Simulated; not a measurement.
# Pulling apart: apex to apex contact, between Pd (111) faces with pyramids, part 3 of 7

Aim: conductance and force as the electrodes are drawn apart.

The experiment to be reproduced. The histogram of clean palladium break junctions peaks at about 1.8 G0 for a one-atom contact (Csonka et al., Phys. Rev. Lett. (2004), arXiv:cond-mat/0404538).

DFT PBE, plane waves, PAW; relaxation of a junction, electrodes held but for their tips (the session's first sound run).

So far, conductance of the junction (G₀): step 3 (transmission between the leads, displacement 0 Å) 2.15.

## (5) The open system, displacement 0.3 Å

This step: DFT PBE, plane waves, PAW; transmission of a junction between electrodes.

The transmission is computed for this geometry in the same way.

input.yaml reads:

```yaml
crystal:
  lattice:
    - [8.3580021536, 0.0, 0.0]
    - [4.1790010768, 7.2382421899, 0.0]
    - [0.0, 0.0, 22.9617747831]
  atoms:
    - { symbol: Pd, position: [0.722222222, 0.722222222, 1.0e-10] }
    - { symbol: Pd, position: [0.722222222, 0.055555556, 1.0e-10] }
    - { symbol: Pd, position: [0.722222222, 0.388888889, 1.0e-10] }
    - { symbol: Pd, position: [0.055555556, 0.722222222, 1.0e-10] }
    - { symbol: Pd, position: [0.0555555557, 0.0555555557, 1.0e-10] }
    - { symbol: Pd, position: [0.0555555557, 0.3888888887, 1.0e-10] }
    - { symbol: Pd, position: [0.388888889, 0.722222222, 1.0e-10] }
    - { symbol: Pd, position: [0.3888888887, 0.0555555557, 1.0e-10] }
    - { symbol: Pd, position: [0.388888889, 0.388888889, 1.0e-10] }
    - { symbol: Pd, position: [0.8333333333, 0.8333333333, 0.0990672576] }
    - { symbol: Pd, position: [0.833333333, 0.166666667, 0.0990672576] }
    - { symbol: Pd, position: [0.833333333, 0.5, 0.0990672576] }
    - { symbol: Pd, position: [0.166666667, 0.833333333, 0.0990672576] }
    - { symbol: Pd, position: [0.1666666667, 0.1666666667, 0.0990672576] }
    - { symbol: Pd, position: [0.166666667, 0.5, 0.0990672576] }
    - { symbol: Pd, position: [0.5, 0.833333333, 0.0990672576] }
    - { symbol: Pd, position: [0.5, 0.166666667, 0.0990672576] }
    - { symbol: Pd, position: [0.5, 0.5, 0.0990672576] }
    - { symbol: Pd, position: [0.9444444443, 0.9444444443, 0.1981345151] }
    - { symbol: Pd, position: [0.944444444, 0.277777778, 0.1981345151] }
    - { symbol: Pd, position: [0.9444444443, 0.6111111113, 0.1981345151] }
    - { symbol: Pd, position: [0.277777778, 0.944444444, 0.1981345151] }
    - { symbol: Pd, position: [0.277777778, 0.277777778, 0.1981345151] }
    - { symbol: Pd, position: [0.277777778, 0.611111111, 0.1981345151] }
    - { symbol: Pd, position: [0.6111111113, 0.9444444443, 0.1981345151] }
    - { symbol: Pd, position: [0.611111111, 0.277777778, 0.1981345151] }
    - { symbol: Pd, position: [0.611111111, 0.611111111, 0.1981345151] }
    - { symbol: Pd, position: [0.3913551642, 0.3913551642, 0.2941838359] }
    - { symbol: Pd, position: [0.7172896717, 0.3913551642, 0.2941838359] }
    - { symbol: Pd, position: [0.3913551642, 0.7172896717, 0.2941838359] }
    - { symbol: Pd, position: [0.5, 0.5, 0.3896876115] }
    - { symbol: Pd, position: [0.5, 0.5, 0.5112451308] }
    - { symbol: Pd, position: [0.6086448358, 0.6086448358, 0.6067489064] }
    - { symbol: Pd, position: [0.2827103283, 0.6086448358, 0.6067489064] }
    - { symbol: Pd, position: [0.6086448358, 0.2827103283, 0.6067489064] }
    - { symbol: Pd, position: [0.388888889, 0.388888889, 0.7027982271] }
    - { symbol: Pd, position: [0.388888889, 0.722222222, 0.7027982271] }
    - { symbol: Pd, position: [0.3888888887, 0.0555555557, 0.7027982271] }
    - { symbol: Pd, position: [0.722222222, 0.388888889, 0.7027982271] }
    - { symbol: Pd, position: [0.722222222, 0.722222222, 0.7027982271] }
    - { symbol: Pd, position: [0.722222222, 0.055555556, 0.7027982271] }
    - { symbol: Pd, position: [0.0555555557, 0.3888888887, 0.7027982271] }
    - { symbol: Pd, position: [0.055555556, 0.722222222, 0.7027982271] }
    - { symbol: Pd, position: [0.0555555557, 0.0555555557, 0.7027982271] }
    - { symbol: Pd, position: [0.5, 0.5, 0.8018654846] }
    - { symbol: Pd, position: [0.5, 0.833333333, 0.8018654846] }
    - { symbol: Pd, position: [0.5, 0.166666667, 0.8018654846] }
    - { symbol: Pd, position: [0.833333333, 0.5, 0.8018654846] }
    - { symbol: Pd, position: [0.8333333333, 0.8333333333, 0.8018654846] }
    - { symbol: Pd, position: [0.833333333, 0.166666667, 0.8018654846] }
    - { symbol: Pd, position: [0.166666667, 0.5, 0.8018654846] }
    - { symbol: Pd, position: [0.166666667, 0.833333333, 0.8018654846] }
    - { symbol: Pd, position: [0.1666666667, 0.1666666667, 0.8018654846] }
    - { symbol: Pd, position: [0.611111111, 0.611111111, 0.9009327421] }
    - { symbol: Pd, position: [0.6111111113, 0.9444444443, 0.9009327421] }
    - { symbol: Pd, position: [0.611111111, 0.277777778, 0.9009327421] }
    - { symbol: Pd, position: [0.9444444443, 0.6111111113, 0.9009327421] }
    - { symbol: Pd, position: [0.9444444443, 0.9444444443, 0.9009327421] }
    - { symbol: Pd, position: [0.944444444, 0.277777778, 0.9009327421] }
    - { symbol: Pd, position: [0.277777778, 0.611111111, 0.9009327421] }
    - { symbol: Pd, position: [0.277777778, 0.944444444, 0.9009327421] }
    - { symbol: Pd, position: [0.277777778, 0.277777778, 0.9009327421] }
kpoints:
  mp_grid: { grid: [4, 4, 1] }
scf:
  occupations: { method: fermi_dirac, width: 0.1 }
hamiltonian:
  xc: pbe
output:
  transmission:
    leads: [[53, 0]]
    e_range: [-0.42, 0.42]
    de: 0.035
    kmesh: [4, 4]
  write_potential: true
  write_density: true
  volumetric_format: npy
```

Command:

```
> dft run input.yaml --threads 16 --pin off --max-ram 61440MiB --backend cuda --events-out ev --progress --plain --runs-dir out --max-vram 78GiB
```

Numbers of over 12 decimals in the logs are rounded to 6 here.

Output:

```text
[...]
Crystal: 62 atoms, lattice volume = 1389.124 Å³
Basis set: ecut = 420 eV, 27017 PW (Γ)
Bands: 670, of which v1, the nominal top of the filled ones, is band 558 counted from 1 (557 counted from 0)
Symmetry: 12 space group operations
[...]
k-points: 4 of 16
[...]
SCF iter   1: F=—  HF=-432303.360648 eV  |F-HF|=—  |Δ(HF+E_count)|=         —  Δρ=1.91e-2  dr2=8.49e1  ethr=1.77e-3  ⟨swp⟩=6.0  Hψ=9016  notcnv=0  defer=235
[...]
SCF iter   6: F=—  HF=-432302.744296 eV  |F-HF|=—  |Δ(HF+E_count)|=   5.42e-3  Δρ=1.71e-4  dr2=1.06e-3  ethr=9.77e-7  ⟨swp⟩=1.2  Hψ=2722  notcnv=0  defer=270
[...]
SCF iter  11: F=—  HF=-432302.730773 eV  |F-HF|=—  |Δ(HF+E_count)|=   2.33e-9  Δρ=2.74e-6  dr2=2.63e-7  ethr=7.59e-11  ⟨swp⟩=2.0  Hψ=3678  notcnv=0  defer=253
[...]
SCF iter  13: F=-432302.730772 eV  HF=-432302.730772 eV  |F-HF|=2.58e-8  |Δ(HF+E_count)|=   3.65e-8  Δρ=8.93e-7  dr2=2.89e-8  ethr=8.96e-12  ⟨swp⟩=2.2  Hψ=4983  notcnv=0
SCF 1 converged in 13 iterations: F = -432302.730772 eV  dr2 = 2.89e-8
[...]
transmission: 23 of 148 steps passed
transmission: 31 of 148 steps passed
[...]
transmission: 148 of 148 steps passed
[...]
SCF converged after 13 iterations
[...]
--- Transmission ---
  basis      : 517 plane waves across, 37 finite elements along
  points     : 4, standing for a mesh of 4 x 4
  on the GPU : 4 of these points
[...]
filled         : 45.8 meV over the level at which it is neutral
    channels       : 1.056250e1 a spin
[...]
junction   : crystal 0 to crystal 0, -0.44 to 20.25 Å
    transmission   : 2.116413e0 a spin
[...]
resistance     : 3.1367e-3 Ω µm² beyond half of each lead's own
```

Run time: 99 s. Hardware: 1 × NVIDIA GB200 with 16 threads of Arm Neoverse V2, shared host; peak memory 6.6 GiB; 15 min of CPU time.

This step gave:

```yaml
energy_at_zero_smearing: -432300.5780 eV
transmission_at_the_fermi_level_a_spin_zone_mean: 2.116
conductance_of_the_junction: 2.038 G₀
conductance_of_the_bulk_lead_a_3x3_cell_mean_over_the_mesh: 11.38 G₀
```

Table of transmission, one spin by energy, zero at the Fermi level:

```
energy (eV)  transmission, one spin
     -0.420                    1.61
     -0.315                    2.35
     -0.245                    2.35
     -0.140                    2.39
     -0.105                    2.56
     -0.035                    2.03
      0.000                    2.12
      0.035                    1.97
      0.140                    1.15
      0.245                   0.956
      0.315                   0.930
      0.420                   0.904
```

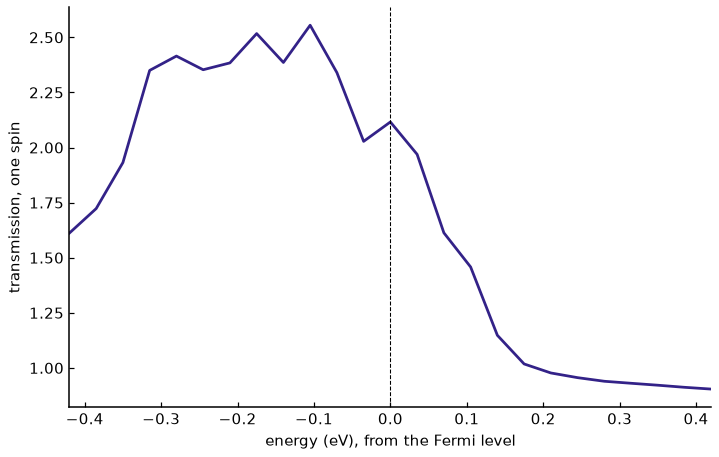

Transmission, one spin, plotted against energy.

The conductance is 2.04 G₀. The conductance is 0.95 times that of the last run that gave one. The lead's Hamiltonian steps by 58.1 meV, which the program calls too much for a lead. The largest term of the program's error estimate is 58 %, from the steps of its leads' Hamiltonians or their offsets.

## (6) Relaxing the junction, displacement 0.6 Å

This step: DFT PBE, plane waves, PAW; relaxation of a junction, electrodes held but for their tips.

The electrodes are moved to a displacement of 0.6 Å, starting from the last relaxed geometry, with the added length put in thirds behind each tip atom and into one gap between the tips; the free atoms then relax.

The cell differs from the one that the last finished run ended in (c 22.962 → 23.262 Å).

input.yaml reads:

```yaml
crystal:
  lattice:
    - [8.3580021536, 0.0, 0.0]
    - [4.1790010768, 7.2382421899, 0.0]
    - [0.0, 0.0, 23.2617747831]
  atoms:
    - { symbol: Pd, position: [0.722222222, 0.722222222, 0.0] }
    - { symbol: Pd, position: [0.722222222, 0.055555556, 0.0] }
    - { symbol: Pd, position: [0.722222222, 0.388888889, 0.0] }
    - { symbol: Pd, position: [0.055555556, 0.722222222, 0.0] }
    - { symbol: Pd, position: [0.055555556, 0.055555556, 0.0] }
    - { symbol: Pd, position: [0.055555556, 0.388888889, 0.0] }
    - { symbol: Pd, position: [0.388888889, 0.722222222, 0.0] }
    - { symbol: Pd, position: [0.388888889, 0.055555556, 0.0] }
    - { symbol: Pd, position: [0.388888889, 0.388888889, 0.0] }
    - { symbol: Pd, position: [0.833333333, 0.833333333, 0.097789618] }
    - { symbol: Pd, position: [0.833333333, 0.166666667, 0.097789618] }
    - { symbol: Pd, position: [0.833333333, 0.5, 0.097789618] }
    - { symbol: Pd, position: [0.166666667, 0.833333333, 0.097789618] }
    - { symbol: Pd, position: [0.166666667, 0.166666667, 0.097789618] }
    - { symbol: Pd, position: [0.166666667, 0.5, 0.097789618] }
    - { symbol: Pd, position: [0.5, 0.833333333, 0.097789618] }
    - { symbol: Pd, position: [0.5, 0.166666667, 0.097789618] }
    - { symbol: Pd, position: [0.5, 0.5, 0.097789618] }
    - { symbol: Pd, position: [0.944444444, 0.944444444, 0.195579235] }
    - { symbol: Pd, position: [0.944444444, 0.277777778, 0.195579235] }
    - { symbol: Pd, position: [0.944444444, 0.611111111, 0.195579235] }
    - { symbol: Pd, position: [0.277777778, 0.944444444, 0.195579235] }
    - { symbol: Pd, position: [0.277777778, 0.277777778, 0.195579235] }
    - { symbol: Pd, position: [0.277777778, 0.611111111, 0.195579235] }
    - { symbol: Pd, position: [0.611111111, 0.944444444, 0.195579235] }
    - { symbol: Pd, position: [0.611111111, 0.277777778, 0.195579235] }
    - { symbol: Pd, position: [0.611111111, 0.611111111, 0.195579235] }
    - { symbol: Pd, position: [0.391355164, 0.391355164, 0.290389837] }
    - { symbol: Pd, position: [0.717289672, 0.391355164, 0.290389837] }
    - { symbol: Pd, position: [0.391355164, 0.717289672, 0.290389837] }
    - { symbol: Pd, position: [0.5, 0.5, 0.388960828] }
    - { symbol: Pd, position: [0.5, 0.5, 0.513249555] }
    - { symbol: Pd, position: [0.608644836, 0.608644836, 0.611820546] }
    - { symbol: Pd, position: [0.282710328, 0.608644836, 0.611820546] }
    - { symbol: Pd, position: [0.608644836, 0.282710328, 0.611820546] }
    - { symbol: Pd, position: [0.388888889, 0.388888889, 0.706631148] }
    - { symbol: Pd, position: [0.388888889, 0.722222222, 0.706631148] }
    - { symbol: Pd, position: [0.388888889, 0.055555556, 0.706631148] }
    - { symbol: Pd, position: [0.722222222, 0.388888889, 0.706631148] }
    - { symbol: Pd, position: [0.722222222, 0.722222222, 0.706631148] }
    - { symbol: Pd, position: [0.722222222, 0.055555556, 0.706631148] }
    - { symbol: Pd, position: [0.055555556, 0.388888889, 0.706631148] }
    - { symbol: Pd, position: [0.055555556, 0.722222222, 0.706631148] }
    - { symbol: Pd, position: [0.055555556, 0.055555556, 0.706631148] }
    - { symbol: Pd, position: [0.5, 0.5, 0.804420765] }
    - { symbol: Pd, position: [0.5, 0.833333333, 0.804420765] }
    - { symbol: Pd, position: [0.5, 0.166666667, 0.804420765] }
    - { symbol: Pd, position: [0.833333333, 0.5, 0.804420765] }
    - { symbol: Pd, position: [0.833333333, 0.833333333, 0.804420765] }
    - { symbol: Pd, position: [0.833333333, 0.166666667, 0.804420765] }
    - { symbol: Pd, position: [0.166666667, 0.5, 0.804420765] }
    - { symbol: Pd, position: [0.166666667, 0.833333333, 0.804420765] }
    - { symbol: Pd, position: [0.166666667, 0.166666667, 0.804420765] }
    - { symbol: Pd, position: [0.611111111, 0.611111111, 0.902210382] }
    - { symbol: Pd, position: [0.611111111, 0.944444444, 0.902210382] }
    - { symbol: Pd, position: [0.611111111, 0.277777778, 0.902210382] }
    - { symbol: Pd, position: [0.944444444, 0.611111111, 0.902210382] }
    - { symbol: Pd, position: [0.944444444, 0.944444444, 0.902210382] }
    - { symbol: Pd, position: [0.944444444, 0.277777778, 0.902210382] }
    - { symbol: Pd, position: [0.277777778, 0.611111111, 0.902210382] }
    - { symbol: Pd, position: [0.277777778, 0.944444444, 0.902210382] }
    - { symbol: Pd, position: [0.277777778, 0.277777778, 0.902210382] }
kpoints:
  mp_grid: { grid: [2, 2, 1] }
scf:
  occupations: { method: fermi_dirac, width: 0.1 }
hamiltonian:
  xc: pbe
relax:
  constraints:
    - { sites: [0, 1, 2, 3, 4, 5, 6, 7, 8, 9, 10, 11, 12, 13, 14, 15, 16, 17, 18, 19, 20, 21, 22, 23, 24, 25, 26, 35, 36, 37, 38, 39, 40, 41, 42, 43, 44, 45, 46, 47, 48, 49, 50, 51, 52, 53, 54, 55, 56, 57, 58, 59, 60, 61] }
  f_tol: 0.05
  max_steps: 45
```

Output:

```text
[...]
Crystal: 62 atoms, lattice volume = 1407.273 Å³
Basis set: ecut = 420 eV, 27353 PW (Γ), exchange–correlation on 120×120×320 points (8 copies of the dense FFT grid, shifted against one another)
Bands: 670, of which v1, the nominal top of the filled ones, is band 558 counted from 1 (557 counted from 0)
Symmetry: 12 space group operations
[...]
k-points: 2 of 4
[...]
- { symbol: Pd, position: [0.055556, 0.388889, 3.5483870367093045e-10] }
    - { symbol: Pd, position: [0.388889, 0.722222, 3.5483870367093045e-10] }
    - { symbol: Pd, position: [0.388889, 0.055556, 3.5483870367093045e-10] }
    - { symbol: Pd, position: [0.388888889, 0.388889, 3.5483870367093045e-10] }
    - { symbol: Pd, position: [0.833333, 0.833333, 0.097790] }
[...]
- { symbol: Pd, position: [0.944444, 0.277778, 0.902210] }
    - { symbol: Pd, position: [0.277777778, 0.611111, 0.902210] }
    - { symbol: Pd, position: [0.277778, 0.944444, 0.902210] }
    - { symbol: Pd, position: [0.277778, 0.277778, 0.902210] }
[key lines of the parts left out:]
SCF converged after 5 iterations
```

Wall time 5.3 s (1 × NVIDIA GB200 with 16 threads); peak memory 1.6 GiB; 11 s of CPU time.

Step by step:

```
step  energy less that of the first step (eV)  largest force component (eV/Å)
   1                                   0.0000                          0.4527
   2                                  -0.0473                          0.2702
   3                                  -0.0718                          0.2554
   4                                  -0.0836                          0.0185
   5                                  -0.0836                          0.0180
```

The run keeps the 12 symmetry operations that it works with, so distortions that break them were not tested.

The atoms that moved most (Å):

```csv
atom,dx,dy,dz,length
Pd31,0.000,0.000,-0.201,0.201
Pd32,0.000,0.000,0.201,0.201
Pd28,-0.021,-0.012,-0.028,0.036
Pd30,0.000,0.024,-0.028,0.036
Pd29,0.021,-0.012,-0.028,0.036
Pd33,0.021,0.012,0.028,0.036
Pd34,-0.021,0.012,0.028,0.036
Pd35,0.000,-0.024,0.028,0.036
```

The largest force component on a free atom ends at 0.018 eV/Å, under the limit of 0.05. The apex atoms end 3.29 Å apart.

(Continued in part 4 of 7.)

[Logs are printed without paths, hosts, clocks, repeated set-up lines and the standing remarks that a program may print on its own settings, such as how far it seeks lower states.]

[Hosts, paths, dates, database ids (printed as entryN), source tags and the programs' standing remarks are cut or masked in the printed files.]
